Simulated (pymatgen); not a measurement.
# How thermal motion changes the powder pattern of Sc₂Co

Sc₂Co (space group I4/mcm, No. 140), a = 6.377 Å and c = 5.618 Å. The lines were computed for Cu Kα radiation (1.5418 Å) by kinematic theory, once with the atoms at rest and then with B factors that average 1.13 Å², 2.26 Å² and 4.52 Å². Each pattern is scaled to its strongest line; the right panel compares each line with its height for atoms at rest, relative to the line at the lowest angle.

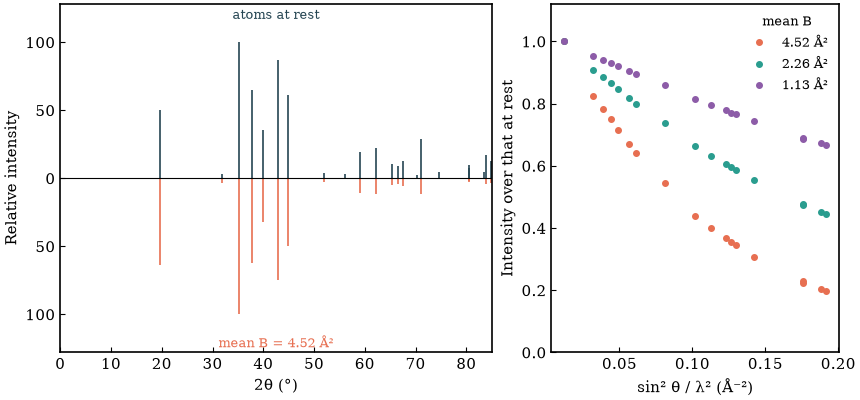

Thermal motion leaves every line where it is and weakens it by exp(−2B sin² θ/λ²), the more the higher the angle. (512) at 84.87°, the line at the highest angle that all runs share, keeps 20 % of its intensity when B averages 4.52 Å², measured against (110) at 19.69°. The formula with that mean B gives 20 %.

Run times and hardware (pymatgen, X-ray powder pattern, Sc2Co): 4 runs, 1.2 to 1.3 s each, on 1 thread of Arm Neoverse V2, shared host.
